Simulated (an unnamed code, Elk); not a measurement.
# Polarisability and absorbance of two-dimensional WSO (model structure), part 2 of 2

Wanted: the polarisability per area and the absorbance of a WSO (model structure) sheet. The structure is a model built here, which may or may not match a known phase. The cell is first relaxed with the unnamed code.

Elk 11.2.3 (patched build); DFT, PBE, all-electron APW+lo, Dirac cores, scalar-relativistic bands, independent-particle optical response without local fields.

So far: The starting structure; Relaxation.

**3. Ground state**

First the ground state: is it a metal or has it a gap?

This step: DFT, PBE, all-electron APW+lo, Dirac cores, scalar-relativistic bands, ground state (Elk 11.2.3 (patched build)).

The cell differs from the one that the last finished run ended in (c 29.470 → 19.130 Å).

elk.in reads:

```
tasks
  0
  120

xctype
  20

nempty
  30

lorbcnd
  .true.

rgkmax
  7.0

swidth
  0.0018375

maxscl
  100

epsengy
  1e-05

sppath
  './'

avec
  5.679421508912 0.000000000000 0.000000000000
  2.839710754456 4.918523305518 0.000000000000
  0.000000000000 0.000000000000 36.151135396317

atoms
  3
  'W.in'
  1
  0.333333333333 0.333333333333 0.512267412200   0.000 0.000 0.000
  'S.in'
  1
  1.000000000000 0.000000000000 0.426797717400   0.000 0.000 0.000
  'O.in'
  1
  1.000000000000 0.000000000000 0.573202282600   0.000 0.000 0.000

ngridk
  21 21 1
```

On the command line:

```sh
$ OMP_NUM_THREADS=4 elk
```

Numbers of over 12 decimals in the logs are rounded to 6 here.

Log:

```text
┌─────────────────────────┐
│ Elk code version 11.2.3 │
└─────────────────────────┘

All units are atomic (Hartree, Bohr, etc.)

┌─────────────────────────────────────────────────┐
│ Ground-state run starting from atomic densities │
└─────────────────────────────────────────────────┘

Lattice vectors :
   5.679421509       0.000000000       0.000000000
   2.839710754       4.918523306       0.000000000
   0.000000000       0.000000000       36.15113540

Reciprocal lattice vectors :
   1.106307270     -0.6387268004       0.000000000
   0.000000000       1.277453601       0.000000000
   0.000000000       0.000000000      0.1738032634

Unit cell volume      :    1009.859086
Brillouin zone volume :   0.2456285406

Muffin-tin inner radius fraction :   0.1000000000E-01

Nuclei treated as point charges

Species : 1 (W)
 parameters loaded from : W.in
 name : tungsten
 nuclear charge    :   -74.00000000
 electronic charge :    74.00000000
 atomic mass :    335119.8193
 muffin-tin radius :    2.312497314
 number of radial points in muffin-tin :   1393
 inner part over the whole radius :   0.9982287907E-02
 number on inner part of muffin-tin    :    995
 approximate nuclear radius :   0.1010025921E-03
 number of mesh points to nuclear radius :    526
 atomic positions (lattice), magnetic fields (Cartesian) :
  1 :   0.00000000  0.00000000  0.00000000    0.00000000  0.00000000  0.00000000

Species : 2 (S)
 parameters loaded from : S.in
 name : sulphur
 nuclear charge    :   -16.00000000
 electronic charge :    16.00000000
 atomic mass :    58450.91931
 muffin-tin radius :    2.142940594
 number of radial points in muffin-tin :    793
 inner part over the whole radius :   0.9969299847E-02
 number on inner part of muffin-tin    :    554
 approximate nuclear radius :   0.6195814986E-04
 number of mesh points to nuclear radius :    251
 atomic positions (lattice), magnetic fields (Cartesian) :
  1 :   0.66666667  0.66666667  0.91453031    0.00000000  0.00000000  0.00000000

Species : 3 (O)
 parameters loaded from : O.in
 name : oxygen
 nuclear charge    :   -8.000000000
 electronic charge :    8.000000000
 atomic mass :    29165.12205
 muffin-tin radius :    1.526188791
 number of radial points in muffin-tin :    593
 inner part over the whole radius :   0.9981308053E-02
 number on inner part of muffin-tin    :    406
 approximate nuclear radius :   0.5115538663E-04
 number of mesh points to nuclear radius :    175
 atomic positions (lattice), magnetic fields (Cartesian) :
  1 :   0.66666667  0.66666667  0.06093487    0.00000000  0.00000000  0.00000000

Total number of atoms per unit cell :    3
Total muffin-tin volume :    107.9119920
 ratio of muffin-tin to unit cell volume :   0.1068584652

Spin treatment :
 spin-unpolarised

Number of Bravais lattice symmetries :   24
Number of crystal symmetries         :    6
Crystal has no inversion symmetry
Complex Hermitian eigensolver will be used

k-point grid :     21    21     1
k-point offset :    0.000000000       0.000000000       0.000000000
k-point set is reduced with full crystal symmetry group
Total number of k-points :       85

Muffin-tin radius times maximum |G+k| :    7.000000000
 using average radius
Maximum |G+k| for APW functions       :    3.510750679
Maximum (1/2)|G+k|²                   :    6.162685166
Maximum |G| for potential and density :    12.00000000
Constant for pseudocharge density :    7
 order of it for each species :   14  14  14
 order of it for pair densities of each species (exact exchange by exxq0 0: 14) :   13  11   4
Radial integration step length :    1

G-vector grid sizes :     24    24   140
Number of G-vectors :    29467

Maximum angular momentum used for
 APW functions            :    8
 outer part of muffin-tin :    6
 inner part of muffin-tin :    2

Total nuclear charge    :   -98.00000000
Total core charge       :    58.00000000
Total valence charge    :    40.00000000
Total excess charge     :    0.000000000
Total electronic charge :    98.00000000

Effective Wigner radius, rₛ :    1.349942791

Number of empty states         :     90
Total number of valence states :    111
Total number of core states    :     58

Conduction state local-orbitals added automatically
Third-order local-orbitals added for an l without core states : F
Total number of local-orbitals :    189

Exchange-correlation functional :     20     0     0
 Perdew-Burke-Ernzerhof, Phys. Rev. Lett. 77, 3865 (1996)
 gradient requirement :    1
 generalised gradient approximation (GGA)

Smearing type :    3
 Fermi-Dirac
Smearing width :   0.1837500000E-02
Effective electronic temperature (K) :    580.2366081

Mixing type :    3
 Broyden mixing, J. Phys. A: Math. Gen. 17, L317 (1984)

Kohn-Sham potential initialised from atomic data

┌──────────────────────────────┐
│ Self-consistent loop started │
└──────────────────────────────┘

┌─────────────────┐
│ Loop number : 1 │
└─────────────────┘

Energies :
 Fermi                       :    -0.94705617001891E-01
 sum of occupied eigenvalues :     -10203.310236281
 electron kinetic            :      18686.239421461
 core electron kinetic       :      18020.242901603
 Coulomb                     :     -34967.544117514
 Coulomb potential           :     -28434.529660688
 nuclear-nuclear             :      3171.8705527783
 electron-nuclear            :     -47850.848310299
 Hartree                     :      9711.4336400067
 Madelung                    :     -20750.279287170
 xc potential                :     -455.01999705448
 exchange                    :     -354.11107983406
 correlation                 :     -5.418732
 electron entropic           :    -0.45158969477755E-11
 total energy                :     -16640.834507681

Density of states at Fermi energy :   0.6211777872E-07
 (states/Hartree/unit cell)

Estimated indirect band gap :   0.7973276303E-01
 from k-point 1 to k-point 55
Estimated direct band gap   :   0.8414112646E-01
 at k-point 2

Charges :
 core                        :    58.00000000
 valence                     :    40.00000000
 interstitial                :    5.240775778
 muffin-tins (core leakage)
  species : 1 (W)
   atom 1                    :    70.81176697     (  0.4529422618E-05)
  species : 2 (S)
   atom 1                    :    14.56731678     (  0.1035149617E-03)
  species : 3 (O)
   atom 1                    :    7.380140467     ( -0.3023234996E-09)
 total in muffin-tins        :    92.75922422
 total calculated charge     :    97.99712832
 total charge                :    98.00000000
 error                       :   0.2871684494E-02

┌─────────────────┐
│ Loop number : 2 │
└─────────────────┘

Energies :
 Fermi                       :    -0.94441228191550E-01
 sum of occupied eigenvalues :     -10203.437330729
 electron kinetic            :      18686.119281484
 core electron kinetic       :      18020.052259678
 Coulomb                     :     -34967.701904917
 Coulomb potential           :     -28434.192148957
 nuclear-nuclear             :      3171.8705527783
 electron-nuclear            :     -47851.501501232
 Hartree                     :      9711.9290435365
 Madelung                    :     -20750.605830439
 xc potential                :     -455.36446325618
 exchange                    :     -354.11160700057
 correlation                 :     -5.418994
 electron entropic           :    -0.45244263156122E-11
 total energy                :     -16641.113224873

Density of states at Fermi energy :   0.6227286390E-07
 (states/Hartree/unit cell)

Estimated indirect band gap :   0.7957456530E-01
 from k-point 1 to k-point 55
Estimated direct band gap   :   0.8423063140E-01
 at k-point 21

Charges :
 core                        :    58.00000000
 valence                     :    40.00000000
 interstitial                :    5.244905242
 muffin-tins (core leakage)
  species : 1 (W)
   atom 1                    :    70.82340104     (  0.4521332386E-05)
  species : 2 (S)
   atom 1                    :    14.56793641     (  0.1035381203E-03)
  species : 3 (O)
   atom 1                    :    7.363757308     (  0.2797628795E-10)
 total in muffin-tins        :    92.75509476
 total calculated charge     :    97.99713314
 total charge                :    98.00000000
 error                       :   0.2866859812E-02

RMS change in Kohn-Sham potential (target) :   0.8756843016     (  0.1000000000E-05)
Absolute change in total energy (target)   :   0.2787171914     (  0.1000000000E-04)

[... 15 loops left out ...]

┌──────────────────┐
│ Loop number : 18 │
└──────────────────┘

Energies :
 Fermi                       :    -0.25412829827938E-01
 sum of occupied eigenvalues :     -10200.834468412
 electron kinetic            :      18690.382467366
 core electron kinetic       :      18019.870416089
 Coulomb                     :     -34971.437868457
 Coulomb potential           :     -28421.320813277
 nuclear-nuclear             :      3171.8705527783
 electron-nuclear            :     -47871.863272680
 Hartree                     :      9728.5548514438
 Madelung                    :     -20760.777461819
 xc potential                :     -469.89612250091
 exchange                    :     -354.15310811534
 correlation                 :     -5.425966
 electron entropic           :    -0.24139137151379E-09
 total energy                :     -16640.634474877

Density of states at Fermi energy :   0.4072741816E-05
 (states/Hartree/unit cell)

Estimated indirect band gap :   0.5684911167E-01
 from k-point 1 to k-point 85
Estimated direct band gap   :   0.8579149749E-01
 at k-point 21

Charges :
 core                        :    58.00000000
 valence                     :    40.00000000
 interstitial                :    5.296810081
 muffin-tins (core leakage)
  species : 1 (W)
   atom 1                    :    71.31677953     (  0.4282479004E-05)
  species : 2 (S)
   atom 1                    :    14.49959763     (  0.1040217044E-03)
  species : 3 (O)
   atom 1                    :    6.886812764     (  0.5145184723E-08)
 total in muffin-tins        :    92.70318992
 total calculated charge     :    97.99736021
 total charge                :    98.00000000
 error                       :   0.2639792516E-02

RMS change in Kohn-Sham potential (target) :   0.1383970608E-06 (  0.1000000000E-05)
Absolute change in total energy (target)   :   0.7254730008E-05 (  0.1000000000E-04)

Convergence targets achieved

┌──────────────────┐
│ Loop number : 19 │
└──────────────────┘

Energies :
 Fermi                       :    -0.25412837221694E-01
 sum of occupied eigenvalues :     -10200.834471379
 electron kinetic            :      18690.382466786
 core electron kinetic       :      18019.870415047
 Coulomb                     :     -34971.437870561
 Coulomb potential           :     -28421.320809627
 nuclear-nuclear             :      3171.8705527783
 electron-nuclear            :     -47871.863280535
 Hartree                     :      9728.5548571958
 Madelung                    :     -20760.777465747
 xc potential                :     -469.89612853798
 exchange                    :     -354.15310812325
 correlation                 :     -5.425966
 electron entropic           :    -0.24139217692705E-09
 total energy                :     -16640.634477571

Density of states at Fermi energy :   0.4072756247E-05
 (states/Hartree/unit cell)

Estimated indirect band gap :   0.5684909837E-01
 from k-point 1 to k-point 85
Estimated direct band gap   :   0.8579149145E-01
 at k-point 2

Charges :
 core                        :    58.00000000
 valence                     :    40.00000000
 interstitial                :    5.296810105
 muffin-tins (core leakage)
  species : 1 (W)
   atom 1                    :    71.31677962     (  0.4282479203E-05)
  species : 2 (S)
   atom 1                    :    14.49959772     (  0.1040217033E-03)
  species : 3 (O)
   atom 1                    :    6.886812552     (  0.5146013171E-08)
 total in muffin-tins        :    92.70318989
 total calculated charge     :    97.99736021
 total charge                :    98.00000000
 error                       :   0.2639792550E-02

┌──────────────────────────────┐
│ Self-consistent loop stopped │
└──────────────────────────────┘

Warning : core states of species 2 leak from the muffin-tin :   0.1040217033E-03

Warning : the occupied levels lie far from the species files' linearisation energy :   0.3616062849

Wrote STATE.OUT
```

Read-outs, printed or worked out from the files:

```
total energy           : -16641 Ha
Fermi energy           : -0.6915 eV
DOS at the Fermi level : 1.50e-7 states/eV/cell
gap on the k-mesh      : 1.547 eV
direct gap on the mesh : 2.335 eV
```

There is a gap, 1.55 eV on this mesh (points off the mesh can give less), so no carriers' term is needed.

**4. Independent particles**

The spectrum is a sum over vertical transitions between filled and empty bands at the fixed density, so many empty bands are needed.

This step: DFT, PBE, all-electron APW+lo, Dirac cores, scalar-relativistic bands, independent-particle optical response without local fields (Elk 11.2.3 (patched build)).

Changes to elk.in since step 3:

```diff
@@ -1,4 +1,7 @@
 tasks
-  0
-  120
+  121
+
+optcomp
+  1 1
+  3 3
 
@@ -17,9 +20,7 @@
 swidth
-  0.0018375
+  0.0073499
 
-maxscl
-  100
-
-epsengy
-  1e-05
+wplot
+  400 100 0
+  0.0 0.55124
```

On the command line:

```sh
$ OMP_NUM_THREADS=4 elk
```

Log:

```text
┌─────────────────────────────────┐
│ Elk code version 11.2.3 started │
└─────────────────────────────────┘

Info(readinput): the functional depends on the density's gradient
 muffin-tin radial points multiplied by    2.00000
 (not where nrmtscf is given)

┌────────────────────┐
│ Current task : 121 │
└────────────────────┘
Info(checkmt): changed muffin-tin radius of species 1 (W) from   2.8000 to   2.3125
Info(checkmt): changed muffin-tin radius of species 2 (S) from   2.2000 to   2.1429
Info(checkmt): changed muffin-tin radius of species 3 (O) from   1.8000 to   1.5262

Info(findsymcrys): atomic basis shift (lattice) :
  0.6666666667      0.6666666667      0.4877325878
See GEOMETRY.OUT for new atomic positions

Info(dielectric):
 dielectric tensor written to EPSILON_ij.OUT
 optical conductivity written to SIGMA_ij.OUT
 for components
  i = 1, j = 1
  i = 3, j = 3

┌──────────────────┐
│ Elk code stopped │
└──────────────────┘
```

This step gave:

```
static polarisability along x : 5.425 Å
strongest absorbance peak     : 4.986 eV
peak absorbance               : 19.94 %
```

The absorbance of the free sheet, E ∥ x has structure finer than the step of the table below, so its rows give means over 1 eV, whole bins alone (the curve runs from 0 to 15.0 eV). Peaks (eV: height): 3.3: 12.6, 5.0: 19.9, 8.6: 14.5.

Values under the direct gap are tails of Lorentzian lines. Table of absorbance of the free sheet, E ∥ x by photon energy; means over each step:

| photon energy (eV) | absorbance of the free sheet, E ∥ x (%) |
| --- | --- |
| 1 | 0.141 |
| 2 | 2.31 |
| 3 | 11.0 |
| 4 | 11.5 |
| 5 | 17.0 |
| 6 | 14.1 |
| 7 | 11.7 |
| 8 | 13.2 |
| 9 | 12.6 |
| 10 | 9.83 |
| 11 | 8.71 |
| 12 | 9.59 |
| 13 | 6.58 |
| 14 | 6.55 |

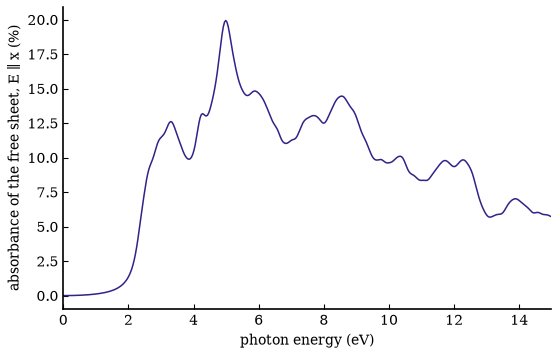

Absorbance of the free sheet, E ∥ x, plotted against photon energy.

The Im polarisability per area, E ∥ x has structure finer than the step of the table below, so its rows give means over 1 eV, whole bins alone (the curve runs from 0 to 15.0 eV). Peaks (eV: height): 3.3: 6.96, 5.0: 7.97.

Values under the direct gap are tails of Lorentzian lines. The Im polarisability per area, E ∥ x by photon energy; means over each step:

| photon energy (eV) | Im polarisability per area, E ∥ x (Å) |
| --- | --- |
| 1 | 0.198 |
| 2 | 1.72 |
| 3 | 6.51 |
| 4 | 5.12 |
| 5 | 6.54 |
| 6 | 4.36 |
| 7 | 2.99 |
| 8 | 3.00 |
| 9 | 2.56 |
| 10 | 1.72 |
| 11 | 1.37 |
| 12 | 1.40 |
| 13 | 0.859 |
| 14 | 0.789 |

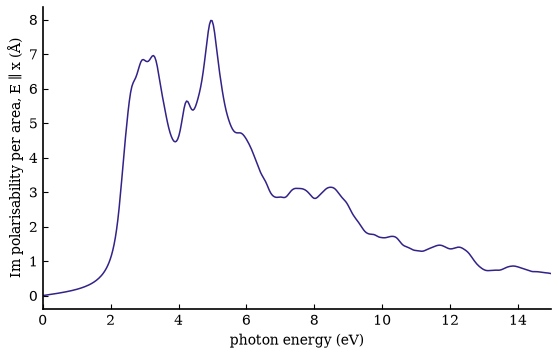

Im polarisability per area, E ∥ x, plotted against photon energy.

The Re polarisability per area, E ∥ x by photon energy:

| photon energy (eV) | Re polarisability per area, E ∥ x (Å) |
| --- | --- |
| 0 | 5.43 |
| 2 | 7.91 |
| 4 | 3.42 |
| 6 | -0.913 |
| 8 | -0.656 |
| 10 | -1.15 |
| 12 | -1.00 |
| 14 | -0.864 |

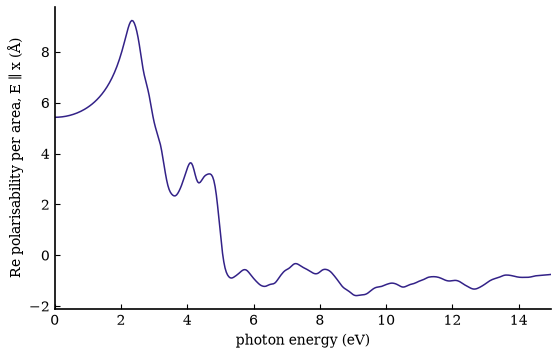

Re polarisability per area, E ∥ x against photon energy.

**5. Summary of results**

```
static polarisability along x : 5.43 Å
strongest absorbance peak     : 4.99 eV
peak absorbance               : 19.9 %
```

In words: At this level (PBE, independent particles) the WSO sheet has a static in-plane polarisability of 5.43 Å and absorbs 3.5 % of green light at normal incidence. In the base run the highest peak of the absorbance is 19.9 % of normally incident light, at 4.99 eV (E ∥ x, up to 15 eV). On the mesh the gap is 1.55 eV and the least direct gap 2.33 eV, so on this mesh the band edges lie at different points. Excitons and phonon-assisted transitions are missing, and so are local fields; PBE gaps are as a rule too small, which pulls the onset down and the polarisability up. Spin-orbit coupling is left out although heavy atoms are present. The sum runs over mesh points, so small or evenly spaced maxima can still be ripples of the mesh. In the base run the cell is 19.1 Å high, and the in-plane polarisability is (ε − 1) times that height over 4π; a run in another cell uses its own height. Besides steps told in other documents, this task had 3 steps that ran out of time; those not told in a step above aren't shown.

[Machine, clock and banner lines and Python warnings are left out of the logs.]

[Logs are printed without paths, hosts, clocks, repeated set-up lines and the standing remarks that a program may print on its own settings, such as how far it seeks lower states.]

[Hosts, paths, dates, database ids (printed as entryN), source tags and the programs' standing remarks are cut or masked in the printed files.]
